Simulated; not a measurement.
Run report: C₂₁O, single-point calculation

The run: single-point calculation of C₂₁O (slab, 22 atoms in the cell). Method and program: DFT PBE+D3(BJ), scalar-relativistic, plane waves, PAW, PAW set soft_1, no spin polarisation.

The structure derives from an entry of the Crystallography Open Database. Figures and captions count atoms from 1; the log counts them from 0 in places.

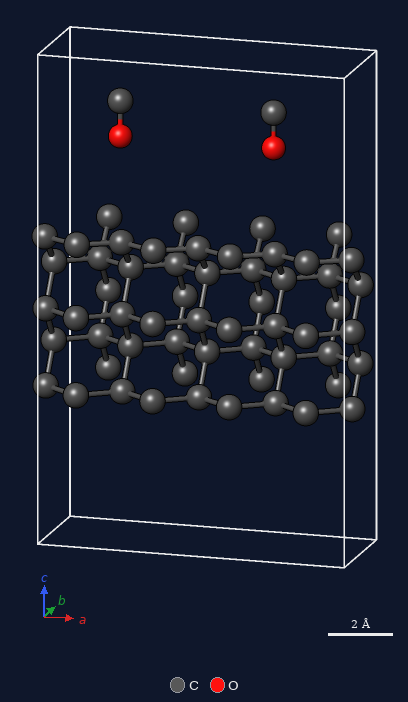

**Figure 1.** The structure (ball-and-stick view of the 2 × 1 repeat of the cell, with the vacuum cut short, seen slightly off an axis).

## Input file
```yaml
crystal:
  lattice:
    - [5.0304222913, 0.0, 0.0]
    - [0.0, 3.5570457144, 0.0]
    - [0.0, 0.0, 23.8251416051]
  atoms:
    - { symbol: C, position: [0.25, 0.0, 0.1678898731] }
    - { symbol: C, position: [0.75, 0.0, 0.1678898731] }
    - { symbol: C, position: [0.0, 0.25, 0.1678898731] }
    - { symbol: C, position: [0.5, 0.25, 0.1678898731] }
    - { symbol: C, position: [0.0, 0.5, 0.2206746831] }
    - { symbol: C, position: [0.5, 0.5, 0.2206746831] }
    - { symbol: C, position: [0.25, 0.75, 0.2206746831] }
    - { symbol: C, position: [0.75, 0.75, 0.2206746831] }
    - { symbol: C, position: [0.25, 0.0023818432, 0.2733210081] }
    - { symbol: C, position: [0.75, 0.0023818432, 0.2733210081] }
    - { symbol: C, position: [0.0, 0.2476181568, 0.2733210081] }
    - { symbol: C, position: [0.5, 0.2476181568, 0.2733210081] }
    - { symbol: C, position: [0.0, 0.5094747646, 0.3275705903] }
    - { symbol: C, position: [0.5, 0.5094747646, 0.3275705903] }
    - { symbol: C, position: [0.25, 0.7405252354, 0.3275705903] }
    - { symbol: C, position: [0.75, 0.7405252354, 0.3275705903] }
    - { symbol: C, position: [0.25, 0.0286707501, 0.3725115994] }
    - { symbol: C, position: [0.75, 0.0286707501, 0.3725115994] }
    - { symbol: C, position: [0.0, 0.2213292499, 0.3725115994] }
    - { symbol: C, position: [0.5, 0.2213292499, 0.3725115994] }
    - { symbol: O, position: [0.375, 0.7786707501, 0.4942317574] }
    - { symbol: C, position: [0.375, 0.7786707501, 0.5425000959] }
basis:
  ecutwfc: 420
kpoints:
  mp_grid: { grid: [5, 8, 1] }
hamiltonian:
  xc: pbe
  pseudopotentials: { kind: paw, paw: { folder: soft_1 } }
  dispersion: d3bj
scf:
  occupations: { method: gaussian, width: 0.05 }
output:
  forces: true
  eigenvalues: true
  write_density: true
  write_potential: true
  elf: true
  volumetric_format: npy
efield:
  axis: 3
  dipole_correction: true
  ramp_width: 0.04
```

Machine: 2 threads of Arm Neoverse V2, 24 GiB of memory available, shared host.

Launch command:
```bash
dft run input.yaml --threads 2 --pin off --max-ram 6144MiB --backend cpu --events-out ev --progress --plain --runs-dir out
```

## Output
```
Engine: dft, aarch64-unknown-linux-gnu
Pseudopotentials: kind: paw
Pseudopotential: C, paw, valence charge 4, recommended cutoff 420 eV (normal), [file]
Pseudopotential: O, paw, valence charge 6, recommended cutoff 420 eV (normal), [file]
Functional definition: PBE
  parameter kappa = 0.804
  parameter beta = 0.06672455060314922
  exchange = pbe_x(kappa = kappa, mu = beta*pi^2/3)
  correlation = pbe_c(beta = beta)
Crystal: 22 atoms, lattice volume = 426.314 Å³
Basis set: ecut = 420 eV, 8361 PW (Γ), exchange–correlation on 72×48×320 points (8 copies of the dense FFT grid, shifted against one another)
Bands: 67, of which v1, the nominal top of the filled ones, is band 45 counted from 1 (44 counted from 0)
Symmetry: 1 space group operations
Space group: P1 (ITA 1), of the structure as read, at distance tolerance 7.5e-5 Å
k-points: 21 of 40 (time reversal used)
Non-local potential: C, projectors of the file, l = 0: 2, l = 1: 2, l = 2: 1
Non-local potential: O, projectors of the file, l = 0: 2, l = 1: 2, l = 2: 1
PAW form: soft (Blöchl's): semilocal exchange-correlation on the pseudo side does not see the compensation charge
PAW one-centre angular grid: C, 110 points (default); XC on 64 Gauss nodes
PAW one-centre angular grid: O, 110 points (default); XC on 64 Gauss nodes
Initial wavefunctions: pseudopotential atomic-orbital guess
Functional: x = pbe(κ = 0.804, μ = 0.2195149727645171), c = pbe(β = 0.06672455060314922)
SCF iter   1: F=—  HF=-5829.575436 eV  |F-HF|=—  |Δ(HF+E_count)|=         —  Δρ=7.71e-2  dr2=2.11e1  ethr=3.10e-3  p=-0.000 e·Å  D=-2.00e-7 V/Å  ΔV_dip=0.00 eV  dr2_dipole=1.87e-1  V_vac-E_F(+/−)=8.38/8.38 eV  ⟨swp⟩=7.9  Hψ=8607  notcnv=0  defer=144
efield: sawtooth ramp at fractional position 0.8352 (placed from the atoms, in the widest stretch of the axis that holds none; the zero of the levels goes with the place), width 0.0400; the density the first Hamiltonian is built on has a dipole p = -0.000 e·Å; the dipole correction subtracts the counter field D = -2.00e-7 V/Å, which shifts the + side's vacuum level by +0.00 eV against the − side's; the planar-averaged density in the ramp window peaks in size at 3.5e-7 e/Å³
preconditioner: auto → LDOS  [insulator: Δε(μ)=0.058 eV  Ē_g=15.583 eV  σ=0.050 eV  W_gap=0.59  n_scr=58 (ndim 8)  ℏωp=17.1 eV  f_vac=0.563  D(μ)=3.73/eV (n_scr^D=10)  ε∞_Penn≈2.2  β→1.0]
SCF iter   2: F=—  HF=-5826.577189 eV  |F-HF|=—  |Δ(HF+E_count)|=    3.00e0  Δρ=6.41e-2  dr2=2.96e1  ethr=3.10e-3  p=0.437 e·Å  D=1.85e-1 V/Å  ΔV_dip=-4.42 eV  dr2_dipole=6.46e-1  V_vac-E_F(+/−)=1.85/6.27 eV  ⟨swp⟩=7.5  Hψ=4321  notcnv=0  defer=333
SCF iter   3: F=—  HF=-5823.704723 eV  |F-HF|=—  |Δ(HF+E_count)|=    2.87e0  Δρ=3.61e-2  dr2=5.61e0  ethr=3.10e-3  p=0.002 e·Å  D=1.06e-3 V/Å  ΔV_dip=-0.03 eV  dr2_dipole=9.80e-3  V_vac-E_F(+/−)=6.64/6.66 eV  ⟨swp⟩=5.1  Hψ=4805  notcnv=0  defer=343
SCF iter   4: F=—  HF=-5822.541519 eV  |F-HF|=—  |Δ(HF+E_count)|=    1.16e0  Δρ=5.04e-3  dr2=2.35e-1  ethr=3.10e-3  p=0.073 e·Å  D=3.09e-2 V/Å  ΔV_dip=-0.74 eV  dr2_dipole=5.60e-2  V_vac-E_F(+/−)=5.76/6.49 eV  ⟨swp⟩=3.2  Hψ=2812  notcnv=0  defer=334
SCF iter   5: F=—  HF=-5822.524332 eV  |F-HF|=—  |Δ(HF+E_count)|=   1.72e-2  Δρ=1.91e-3  dr2=4.20e-2  ethr=2.62e-4  p=0.053 e·Å  D=2.27e-2 V/Å  ΔV_dip=-0.54 eV  dr2_dipole=5.30e-3  V_vac-E_F(+/−)=5.80/6.34 eV  ⟨swp⟩=2.9  Hψ=2376  notcnv=0  defer=334
SCF iter   6: F=—  HF=-5822.524665 eV  |F-HF|=—  |Δ(HF+E_count)|=   3.33e-4  Δρ=9.04e-4  dr2=5.81e-3  ethr=4.66e-5  p=0.058 e·Å  D=2.45e-2 V/Å  ΔV_dip=-0.58 eV  dr2_dipole=5.04e-4  V_vac-E_F(+/−)=5.55/6.14 eV  ⟨swp⟩=2.0  Hψ=1746  notcnv=0  defer=334
SCF iter   7: F=—  HF=-5822.523622 eV  |F-HF|=—  |Δ(HF+E_count)|=   1.04e-3  Δρ=2.91e-4  dr2=9.00e-4  ethr=6.45e-6  p=0.044 e·Å  D=1.87e-2 V/Å  ΔV_dip=-0.45 eV  dr2_dipole=1.73e-5  V_vac-E_F(+/−)=5.63/6.08 eV  ⟨swp⟩=2.0  Hψ=2264  notcnv=0  defer=334
SCF iter   8: F=—  HF=-5822.523577 eV  |F-HF|=—  |Δ(HF+E_count)|=   4.55e-5  Δρ=1.08e-4  dr2=1.11e-4  ethr=1.00e-6  p=0.038 e·Å  D=1.62e-2 V/Å  ΔV_dip=-0.39 eV  dr2_dipole=7.15e-6  V_vac-E_F(+/−)=5.66/6.04 eV  ⟨swp⟩=2.0  Hψ=1894  notcnv=0  defer=334
SCF iter   9: F=—  HF=-5822.523572 eV  |F-HF|=—  |Δ(HF+E_count)|=   5.05e-6  Δρ=3.11e-5  dr2=1.20e-5  ethr=1.23e-7  p=0.037 e·Å  D=1.57e-2 V/Å  ΔV_dip=-0.37 eV  dr2_dipole=2.25e-6  V_vac-E_F(+/−)=5.66/6.03 eV  ⟨swp⟩=2.0  Hψ=1875  notcnv=0  defer=334
SCF iter  10: F=—  HF=-5822.523818 eV  |F-HF|=—  |Δ(HF+E_count)|=   2.46e-4  Δρ=1.09e-5  dr2=5.53e-7  ethr=1.33e-8  p=0.037 e·Å  D=1.56e-2 V/Å  ΔV_dip=-0.37 eV  dr2_dipole=4.83e-10  V_vac-E_F(+/−)=5.66/6.03 eV  ⟨swp⟩=2.5  Hψ=1921  notcnv=0  defer=334
SCF iter  11: F=-5822.523819 eV  HF=-5822.523819 eV  |F-HF|=7.39e-8  |Δ(HF+E_count)|=   4.39e-7  Δρ=3.76e-6  dr2=8.96e-8  ethr=1.11e-10  p=0.037 e·Å  D=1.56e-2 V/Å  ΔV_dip=-0.37 eV  dr2_dipole=8.57e-10  V_vac-E_F(+/−)=5.66/6.03 eV  ⟨swp⟩=41.2  Hψ=20569  notcnv=0
SCF 1 converged in 11 iterations: F = -5822.523819 eV  dr2 = 8.96e-8
  greatest PAW one-centre occupation: 0.892 electrons in one spin orbital (limit 2), on the O atom at site 20 (counted from 0), in its partial waves of l = 0
```

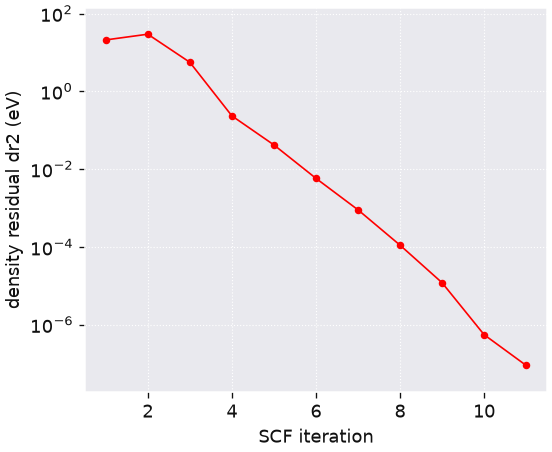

**Figure 2.** Convergence of the self-consistent field: density residual dr2 against the SCF iteration. The residual falls almost steadily, with no more than small rises.

```
WARN: The output density's exchange-correlation potential varies sharply where the density is thin. Do not read a vacuum level from v_tot or v_xc, or from such a field of the output density. On a cell that repeats whose density bears no net charge and no dipole along the vacuum's axis use v_es (v_loc + v_h of the components); under efield.dipole_correction with no amplitude use v_es + v_field, which holds any external_charges[].barrier, or the levels of the report's work_function block, which leave it out; under a non-zero efield.amplitude the vacuum is tilted and has no level; on a cell that repeats and bears such a dipole with no correction it is tilted too, and efield.dipole_correction with no amplitude gives each side of its ramp a level where efield: is served; in a cell that repeats whose density bears a net charge (total_charge, or a fill off its count) it is curved and has none; of a slab under crystal.periodic whose density bears no net charge use v_es, which has a level on each side, short of where the two are joined; of another it falls or rises all the way out and has none; of a slab beside external_charges read slab_vacuum_level instead, which it has where they leave it neutral. The grid or the basis barely resolves most such structure, and the values can differ between equally converged runs; as a rule a tighter scf.convergence.dr2_threshold does not remove it. Where the density itself ripples (under the LDA too) a higher basis.ecutwfc lessens it. The files hold the spikes' plane waves up to the density's cutoff. Files: v_tot_of_output_density and the like, and their columns of v_z.tsv (output.write_potential); v_xc_of_output_density and the like, and their columns of v_comp_z.tsv (output.write_potential_components). Measured: with its Gaussian average of σ = 0.25 Å subtracted twice, the exchange-correlation potential is over 0.1 eV at 1166 of the grid points where the equally averaged density (valence and model cores) is under 1e-3 e/Å³, and 1.30 eV at the most among them, at an averaged density of 4.7e-4 e/Å³. The input density's (outcome.potential() and, of a run that writes arrays, v_tot and v_xc) is over 0.1 eV, so measured, at 1294 points of its own thin density, 1.30 eV at the most. See output.write_potential in the manual, Limitations
SCF converged after 11 iterations
Free energy (F): -5822.523819 eV
Harris-Foulkes:  -5822.523819 eV  (|F-HF|=7.39e-8)
Internal energy: -5822.518707 eV  (E = F + TS)
E sigma→0 (E₀):  -5822.521263 eV
Entropy (-TS):   -0.005111 eV (-0.232 meV/atom)
Fermi energy:    -0.103107 eV
Dipole field:    D = 0.015655 V/Å  (p = 0.036882 e·Å, saw-weighted, corrected)
Work function:   Φ+ = 5.6590 eV   Φ− = 6.0319 eV
Levels:          The Fermi level and band energies are counted from a zero that moves with the ramp; work functions are not
--- Per-component energies (eV) ---
  E_band       = -813.345624
  E_kinetic    = 2014.074461
  E_local      = -72310.048538  (includes V_loc(G=0)·N_el)
  E_nonlocal   = 542.731650
  E_hartree    = 35222.263785
  E_xc         = -1055.673589
  E_vxc        = -1304.115257  (∫ρ·V_xc dr)
  E_paw        = -2259.919298  (= ΣΔE_a)
  E_vpaw       = -202.421952  (= ΣTr[D̂ρ^β])
  E_aug_tail   = 0.001171  (compensation charges beyond the density's cutoff)
  E_efield     = 0.000289  (sawtooth field / dipole correction)
  E_vefield    = 1.880643  (∫n·V_field dr)
  E_ewald      = 32027.180983
  E_disp       = -3.129622  (pairwise vdW)
  E_smearing   = -0.005111  (= −TS)
  E_closure    = -0.000000  (closes the sum)
  Σ components = -5822.523819   (vs F -5822.523819, Δ=0.00e0)
--- Forces (eV/Å), atoms counted from 1 ---
  atom   1  C     -0.00039533     4.27169488     0.96216598
  atom   2  C      0.00080762     4.27338969     0.97063097
  atom   3  C     -0.00151137    -4.27154575     0.96883547
  atom   4  C      0.00110839    -4.27451997     0.96574981
  atom   5  C     -0.00079614     1.05943083    -0.97454976
  atom   6  C      0.00139007     1.06289053    -0.96550483
  atom   7  C     -0.00130452    -1.06522538    -0.96446181
  atom   8  C      0.00072620    -1.06038588    -0.97656022
  atom   9  C      0.00005041     0.00998726    -0.00785293
  atom  10  C      0.00007079     0.00205738     0.00887494
  atom  11  C     -0.00014751    -0.00097310     0.00654156
  atom  12  C      0.00019645    -0.00024494    -0.01132155
  atom  13  C      0.01008407     0.00759649    -0.01182526
  atom  14  C     -0.00755243    -0.00973279     0.00888408
  atom  15  C      0.00216882    -0.00914293     0.02813368
  atom  16  C     -0.00487068    -0.01200612    -0.00418761
  atom  17  C     -0.02537219     0.05177337    -0.12052296
  atom  18  C     -0.01400743     0.00212489     0.01851892
  atom  19  C      0.01682682     0.00263329     0.03986289
  atom  20  C      0.01345762     0.00525614    -0.00569225
  atom  21  O      0.01226528    -0.05109677     1.58458046
  atom  22  C     -0.00320126     0.00613602    -1.52043159
  max |Σ_I F_I| component: 1.32e-4 eV/Å
--- Band table (eV; the first three rows and the last of 21) ---
  k-point 0: bands = ["-23.9651", "-21.6251", "-19.7499", "-17.1776", "-17.1769", "-16.7113", "-15.4076", "-15.4069", "-13.9150", "-13.1936", "-12.8435", "-12.5133", "-12.5123", "-11.1210", "-10.0570", "-10.0536", "-9.2446", "-9.2445", "-9.1614", "-8.8936", "-8.1633", "-8.0470", "-8.0461", "-7.8404", "-7.2713", "-7.2706", "-6.9338", "-6.6045", "-6.3264", "-6.1986", "-6.1977", "-6.1633", "-5.5213", "-5.1279", "-5.1268", "-5.0819", "-4.1856", "-3.9292", "-3.5849", "-2.1728", "-1.4446", "-0.9027", "-0.8164", "-0.8074", "-0.1463", "-0.1406", "0.0420", "1.4054", "2.9124", "3.2436", "3.6169", "4.6599", "4.8534", "5.2622", "5.2640", "5.3523", "5.3648", "6.0657", "6.1579", "6.1598", "6.1874", "6.3785", "6.5497", "7.3141", "7.3606", "8.0735", "8.0953"]
  k-point 1: bands = ["-23.9602", "-21.4820", "-19.6125", "-17.0530", "-17.0523", "-16.6079", "-15.2919", "-15.2912", "-14.9464", "-14.1737", "-12.4405", "-12.4396", "-11.5450", "-11.1185", "-10.6332", "-10.6322", "-10.0160", "-10.0152", "-9.3640", "-9.1153", "-7.9627", "-7.4894", "-7.4869", "-7.0085", "-6.9268", "-6.9265", "-6.8065", "-6.5927", "-6.4846", "-6.3975", "-6.3833", "-6.3780", "-5.4188", "-4.9944", "-4.9934", "-4.6183", "-4.1424", "-4.0226", "-3.5878", "-2.3706", "-1.2274", "-0.9856", "-0.7560", "-0.7484", "-0.3114", "-0.0278", "-0.0205", "1.3171", "2.7968", "2.9469", "3.3833", "4.6786", "5.0992", "5.5403", "5.5700", "5.6849", "5.6906", "6.0683", "6.0699", "6.2706", "6.5197", "6.5981", "6.8461", "7.2130", "7.5357", "8.1924", "8.3841"]
  k-point 2: bands = ["-23.9485", "-21.0543", "-19.2038", "-16.6942", "-16.6935", "-16.6149", "-16.3283", "-15.1943", "-14.9611", "-14.9604", "-12.2876", "-12.2866", "-11.9263", "-11.9260", "-11.5773", "-10.8789", "-10.8539", "-10.8536", "-9.2556", "-9.0630", "-7.4219", "-7.4191", "-7.3485", "-7.0071", "-7.0065", "-6.6152", "-6.5650", "-6.4473", "-6.4327", "-6.1569", "-5.6680", "-5.6673", "-5.1242", "-4.8819", "-4.8811", "-4.2144", "-3.9531", "-3.6565", "-3.5093", "-2.9048", "-1.9094", "-0.9171", "-0.5680", "-0.5636", "-0.2932", "0.2327", "0.2389", "0.8602", "1.9467", "2.8957", "3.0310", "4.8751", "5.6633", "6.0505", "6.1525", "6.1684", "6.1875", "6.5745", "6.8625", "7.0000", "7.0014", "7.1779", "7.4022", "7.5958", "8.0821", "8.5344", "8.5686"]
  k-point 20: bands = ["-23.9598", "-20.7510", "-19.8462", "-18.8983", "-18.0148", "-15.9216", "-15.0723", "-14.3906", "-14.1046", "-13.5627", "-12.9285", "-12.2363", "-11.5704", "-11.3803", "-11.0824", "-9.4288", "-9.1568", "-9.0875", "-9.0090", "-8.8160", "-8.7218", "-8.2844", "-7.5732", "-7.1798", "-7.1522", "-6.7302", "-6.6982", "-6.6295", "-6.4258", "-6.4072", "-6.1451", "-5.9541", "-5.7909", "-5.5628", "-5.0092", "-4.6836", "-4.5141", "-4.2138", "-4.0954", "-3.9535", "-3.6867", "-1.8480", "-1.3060", "-1.2798", "-1.2235", "0.9274", "1.2906", "2.1171", "2.6291", "2.7467", "3.4070", "5.1102", "5.3512", "5.7785", "5.8055", "6.4398", "6.4937", "6.5581", "7.4493", "7.5072", "7.5726", "7.6567", "7.7632", "7.7953", "7.9695", "8.3025", "8.6691"]
```

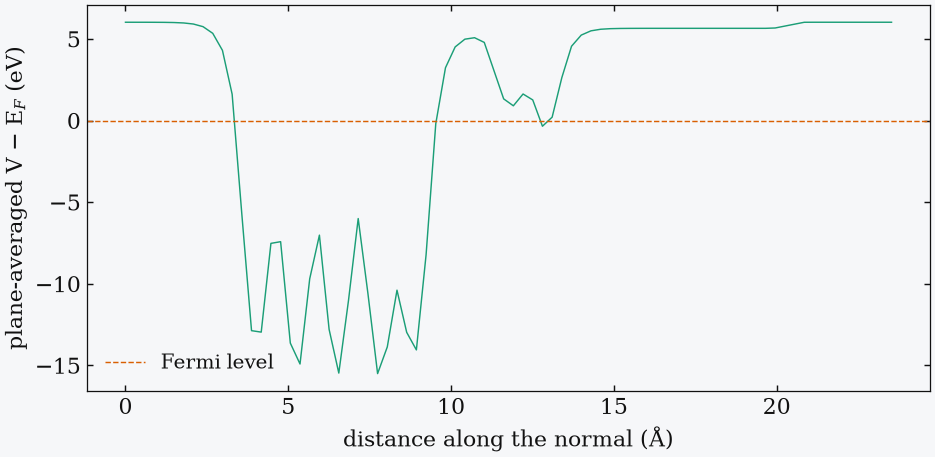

**Figure 3.** Plane average of the electrostatic potential energy of an electron across the cell, from the Fermi level. The vacuum level lies 5.66 eV above the Fermi level on the upper side and 6.03 eV on the lower.

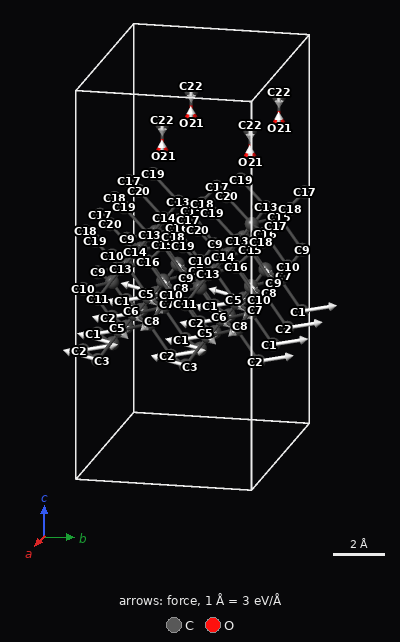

**Figure 4.** Forces on the atoms as white arrows (ball-and-stick view of the 2 × 2 repeat of the cell, with the vacuum cut short, seen slightly off an axis; atoms are numbered from 1 in the order of the input); the smallest are left out. The largest act on C1, C2, C3, C4 (4.38 eV/Å); O21 (1.59 eV/Å); C22 (1.52 eV/Å); C5, C6, C7, C8 (1.44 eV/Å). The geometry is not a stationary point of this energy.

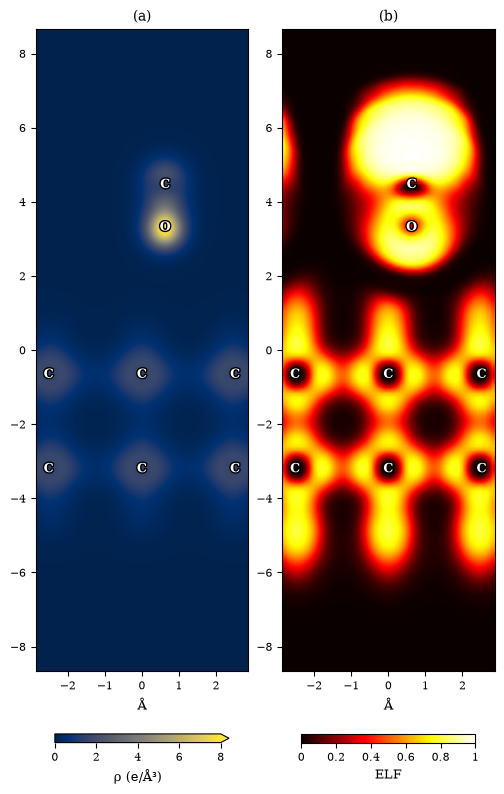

**Figure 5.** (a) valence electron density; (b) ELF on the (010) plane of the calculation cell, a cut from vacuum to vacuum. C–O (1.15 Å): ρ is about 4 e/Å³ halfway; the ELF peaks at about 0.85 between the atoms (inside overlapping PAW spheres, so only a guide) (a multiple bond by its length, whose ELF region spreads away from the axis). The density dies away to nearly zero in the vacuum. In a PAW calculation such maps are meaningful between the atoms, not at the nuclei.

## Summary

| quantity | value |
| --- | --- |
| outcome | converged |
| electrons treated | 90 |
| free energy | −5822.5238 eV |
| work function, top face | 5.66 eV |
| work function, bottom face | 6.03 eV |
| Fermi energy | −0.103 eV |
| gap on the k-point mesh | none (metallic) |
| work function (upper face) | 5.66 eV |
| largest force (length of the vector) | 4.382 eV/Å |
| wall time | 51 s (CPU time 1.7 min) |
| peak memory | 0.91 GiB |

## Notes

Warnings of the run: the exchange-correlation potential is rough where the density is thin.
